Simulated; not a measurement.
# BFH₄O₂Si: one molecule under many settings, part 2 of 2

Gaussian basis; the settings change from run to run.

### Step 7. PBE-QIDH/def2-SVPD

Set apart from the defaults: atoms shaken by 0.15 Å, density fitting with cc-pVTZ-jkfit.

Contents of in.yaml:

```yaml
crystal:
  periodic: [false, false, false]
  atoms:
    - {symbol: O, position_ang: [0.041916, 0.582516, 1.552400]}
    - {symbol: B, position_ang: [0.493038, 0.311646, 0.294183]}
    - {symbol: O, position_ang: [1.280398, 0.777937, 0.089118]}
    - {symbol: Si, position_ang: [-0.760666, -0.677053, -1.034230]}
    - {symbol: F, position_ang: [-0.406179, -0.034679, -2.153964]}
    - {symbol: H, position_ang: [-0.952727, 0.465137, 1.717594]}
    - {symbol: H, position_ang: [2.054445, 1.387336, 0.634110]}
    - {symbol: H, position_ang: [-0.273287, -2.054330, -1.506221]}
    - {symbol: H, position_ang: [-2.289557, -0.782926, -0.706246]}
basis:
  gaussian: {orbitals: def2-SVPD, fitting: {mean_field: cc-pVTZ-jkfit}}
hamiltonian: {xc: {name: PBE-QIDH}}
```

Run with:

```sh
$ dft run in.yaml --threads 2 --pin off --events-out ev --progress --plain --max-ram 4352MiB
```

Standard output (excerpt; [...] marks lines left out):

```text
Functional definition: PBE-QIDH
  name "PBE-QIDH"
  cite "Brémond, Sancho-García, Pérez-Jiménez & Adamo, J. Chem. Phys. 141, 031101 (2014) doi:10.1063/1.4890314"
  cite "Perdew, Burke & Ernzerhof, Phys. Rev. Lett. 77, 3865 (1996) doi:10.1103/PhysRevLett.77.3865"
[...]
557 factors; integrals over basis functions are off by at most 1.7e-1 eV
[...]
mean field -15388.71364409 eV, -565.5247955755 hartree, gradient 3.5e-6 eV, S^2 0.000000; 0 other end points of the search recorded, 0 dependent functions left out
9 core orbitals not correlated: weight in the atoms' cores, before any rotation towards them, 1.000 or more for the frozen orbitals, at most 0.000 for the correlated occupied ones
reference -15388.71366237 eV, -565.5247962472 hartree; 15, 15 occupied and 121, 121 virtual orbitals, 557 factors
second order -23.13905834 eV of doubles, -0.00000000 eV of singles
Total energy: -15396.42668181 eV, -565.8082444838 hartree
```

Wall time 3.7 s (2 threads of Intel Xeon Platinum 8259CL at 2.50GHz, shared host).

### Step 8. PBE0/6-31++G**

Options: relativity set to scalar.

Contents of in.yaml:

```yaml
crystal:
  periodic: [false, false, false]
  atoms:
    - {symbol: O, position_ang: [0.035119, 0.532336, 1.736887]}
    - {symbol: B, position_ang: [0.451310, 0.375189, 0.445140]}
    - {symbol: O, position_ang: [1.639791, 0.914828, 0.083791]}
    - {symbol: Si, position_ang: [-0.605322, -0.663946, -0.951036]}
    - {symbol: F, position_ang: [-0.537152, 0.055739, -2.383962]}
    - {symbol: H, position_ang: [-0.829402, 0.163891, 1.927139]}
    - {symbol: H, position_ang: [2.071204, 1.383172, 0.808206]}
    - {symbol: H, position_ang: [-0.093416, -2.051195, -1.117267]}
    - {symbol: H, position_ang: [-2.043732, -0.756214, -0.565999]}
basis:
  gaussian: {orbitals: "6-31++G**"}
hamiltonian: {xc: {name: PBE0}, pseudopotentials: {relativity: scalar}}
```

Same command.

Standard output:

```text
Functional definition: PBE0
  name "PBE0"
  cite "Adamo & Barone, J. Chem. Phys. 110, 6158 (1999) doi:10.1063/1.478522"
  cite "Perdew, Burke & Ernzerhof, Phys. Rev. Lett. 77, 3865 (1996) doi:10.1103/PhysRevLett.77.3865"
  parent pbe
  parameter a = 0.25
  parameter kappa = 0.804
  parameter beta = 0.06672455060314922
  exchange = (1 - a)*pbe_x(kappa = kappa, mu = beta*pi^2/3) + a*exact_x
  correlation = pbe_c(beta = beta)
1130 factors; their error is unknown
mean field evaluation 1: about -15434.5744 eV, gradient 6.9e1 eV
mean field evaluation 2: about -15423.8896 eV, gradient 1.0e2 eV
mean field evaluation 4: about -15442.5689 eV, gradient 2.2e0 eV
mean field evaluation 8: about -15442.5809 eV, gradient 4.1e-2 eV
mean field evaluation 16: about -15442.6492 eV, gradient 1.7e-5 eV
mean field -15442.64922443 eV, -567.5068915941 hartree, gradient 1.7e-5 eV, S^2 0.000000; 0 other end points of the search recorded, 0 dependent functions left out
reference -15442.64928966 eV, -567.5068939913 hartree; 24, 24 occupied and 99, 99 virtual orbitals, 1130 factors
Total energy: -15442.64928966 eV, -567.5068939913 hartree
Relativity: scalar
```

Run time: 2.7 s. Hardware: 2 threads of Intel Xeon Platinum 8259CL at 2.50GHz, shared host.

### Step 9. PBEsol/aug-pcseg-2

in.yaml: that of step 8 with these lines changed.

```diff
@@ -13,3 +13,4 @@
 basis:
-  gaussian: {orbitals: "6-31++G**"}
-hamiltonian: {xc: {name: PBE0}, pseudopotentials: {relativity: scalar}}
+  gaussian: {orbitals: aug-pcseg-2}
+hamiltonian: {xc: {name: PBEsol}}
+output: {forces: true}
```

The command is unchanged.

Standard output (excerpt; [...] marks lines left out):

```text
Functional definition: PBEsol
  name "PBEsol"
  cite "Perdew et al., Phys. Rev. Lett. 100, 136406 (2008) doi:10.1103/PhysRevLett.100.136406"
  cite "Perdew, Burke & Ernzerhof, Phys. Rev. Lett. 77, 3865 (1996) doi:10.1103/PhysRevLett.77.3865"
  parent pbesol
[...]
1363 factors; their error is unknown
[...]
mean field -15386.17518558 eV, -565.4315089460 hartree, gradient 2.5e-5 eV, S^2 0.000000; 0 other end points of the search recorded, 0 dependent functions left out
[...]
reference -15386.17526155 eV, -565.4315117378 hartree; 24, 24 occupied and 302, 302 virtual orbitals, 1363 factors
Total energy: -15386.17526155 eV, -565.4315117378 hartree
Atom 0 at     0.035119     0.532336     1.736887 Å, force     0.426069     0.236860     0.126107 eV/Å
Atom 1 at     0.451310     0.375189     0.445140 Å, force    -0.131234    -0.126923    -0.153146 eV/Å
Atom 2 at     1.639791     0.914828     0.083791 Å, force    -0.034122    -0.174060    -0.493085 eV/Å
Atom 3 at    -0.605322    -0.663946    -0.951036 Å, force     0.119711     0.067628     0.307948 eV/Å
Atom 4 at    -0.537152     0.055739    -2.383962 Å, force     0.012364     0.164094    -0.350731 eV/Å
Atom 5 at    -0.829402     0.163891     1.927139 Å, force    -0.512648    -0.215247     0.109504 eV/Å
Atom 6 at     2.071204     1.383172     0.808206 Å, force     0.262059     0.283128     0.423508 eV/Å
Atom 7 at    -0.093416    -2.051195    -1.117267 Å, force     0.067972    -0.213915    -0.026507 eV/Å
Atom 8 at    -2.043732    -0.756214    -0.565999 Å, force    -0.210172    -0.021564     0.056402 eV/Å
Dipole moment:    -0.091057    -0.032204     0.535942 e Å
```

It took 11 s on 2 threads of Intel Xeon Platinum 8259CL at 2.50GHz, shared host; peak memory 0.51 GiB.

Largest force 0.573 eV/Å, dipole 2.62 D.

### Step 10. RPBE/STO-3G

This run has D4 dispersion.

in.yaml: that of step 9 with these lines changed.

```diff
@@ -13,4 +13,4 @@
 basis:
-  gaussian: {orbitals: aug-pcseg-2}
-hamiltonian: {xc: {name: PBEsol}}
+  gaussian: {orbitals: STO-3G}
+hamiltonian: {xc: {name: RPBE}, dispersion: d4}
 output: {forces: true}
```

Launched as before.

Standard output (excerpt; [...] marks lines left out):

```text
Functional definition: RPBE
  name "RPBE"
  cite "Hammer, Hansen & Nørskov, Phys. Rev. B 59, 7413 (1999) doi:10.1103/PhysRevB.59.7413"
  cite "Perdew, Burke & Ernzerhof, Phys. Rev. Lett. 77, 3865 (1996) doi:10.1103/PhysRevLett.77.3865"
[...]
433 factors; integrals over basis functions are off by at most 5.0e-5 eV
[...]
mean field -15235.33548917 eV, -559.8882523455 hartree, gradient 4.7e-5 eV, S^2 0.000000; 0 other end points of the search recorded, 0 dependent functions left out
[...]
reference -15235.33550998 eV, -559.8882531104 hartree; 24, 24 occupied and 9, 9 virtual orbitals, 433 factors
Total energy: -15235.90223852 eV, -559.9090800000 hartree
Atom 0 at     0.035119     0.532336     1.736887 Å, force     3.448225     2.005474     0.684042 eV/Å
Atom 1 at     0.451310     0.375189     0.445140 Å, force    -1.531325    -1.264038    -0.775444 eV/Å
Atom 2 at     1.639791     0.914828     0.083791 Å, force    -0.394877    -1.318247    -3.449234 eV/Å
Atom 3 at    -0.605322    -0.663946    -0.951036 Å, force     0.188133    -0.747634     2.267004 eV/Å
Atom 4 at    -0.537152     0.055739    -2.383962 Å, force     0.052766     1.055692    -2.272818 eV/Å
Atom 5 at    -0.829402     0.163891     1.927139 Å, force    -3.366829    -1.591890     0.387420 eV/Å
Atom 6 at     2.071204     1.383172     0.808206 Å, force     1.436251     1.745766     2.986406 eV/Å
Atom 7 at    -0.093416    -2.051195    -1.117267 Å, force    -0.209775     0.221678     0.146106 eV/Å
Atom 8 at    -2.043732    -0.756214    -0.565999 Å, force     0.377431    -0.106802     0.026517 eV/Å
Dipole moment:    -0.034698     0.085622     0.447807 e Å
```

Wall time 0.95 s (2 threads of Intel Xeon Platinum 8259CL at 2.50GHz, shared host).

Largest force 4.047 eV/Å, dipole 2.20 D.

### Step 11. All runs side by side

| level | charge | multiplicity | geometry | functions | energy (eV) | time |
| --- | --- | --- | --- | --- | --- | --- |
| wB97X/def2-SVPD | 0 | 1 | relaxed | 145 | -15424.606 | 25 s |
| r2SCAN0/aug-cc-pVTZ | 0 | 1 | relaxed | 326 | -15432.336 | 17 s |
| r2SCAN50/pcseg-2 | 0 | 3 | relaxed | 210 | -15426.057 | 54 s |
| PBE-QIDH/aug-cc-pVDZ | 0 | 1 | relaxed | 155 | -15419.088 | 14 s |
| B2PLYP/def2-mTZVP | 0 | 1 | relaxed, point charge | 120 | -15447.568 | 8.5 s |
| PBE-QIDH/def2-SVPD | 0 | 1 | shaken | 145 | -15396.427 | 3.7 s |
| PBE0/6-31++G** | 0 | 1 | relaxed | 123 | -15442.649 | 2.7 s |
| PBEsol/aug-pcseg-2 | 0 | 1 | relaxed | 326 | -15386.175 | 11 s |
| RPBE/STO-3G | 0 | 1 | relaxed | 33 | -15235.902 | 0.95 s |

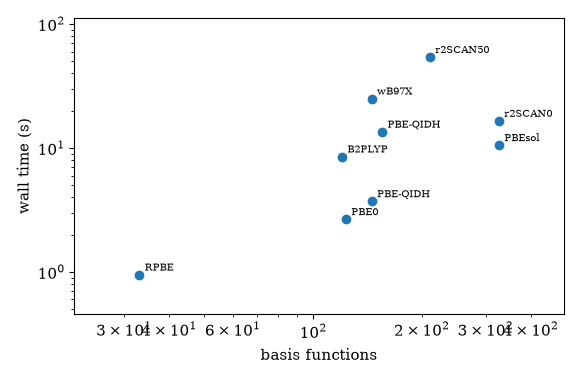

Wall time against the number of basis functions (shared host).

### Step 12. What came out

The summary covers parts 1 to 2.

| quantity | value |
| --- | --- |
| runs | 9 |
| quickest | RPBE/STO-3G, 0.95 s |
| slowest | r2SCAN50/pcseg-2, 54 s |
| spread of total energies, same state and geometry | 206.7 eV |
| dipole, same state and geometry | 2.20 to 2.74 D |

r2SCAN50/pcseg-2 took 57 times as long as RPBE/STO-3G. The jobs differ in tasks and options as well as level. The totals spread over 207 eV; they can't be compared across methods or bases. Some of these runs are scalar-relativistic and others not, which shifts the totals of all-electron atoms past neon by eV; core potentials, where a basis has them, take the core out of the total altogether. At the PBE0-D4/def2-TZVP geometry and in the same state, runs without warnings or point charges leave forces up to 4.05 eV/Å (RPBE/STO-3G). At that geometry and state the dipole changes by 25 % between the lowest and highest value.
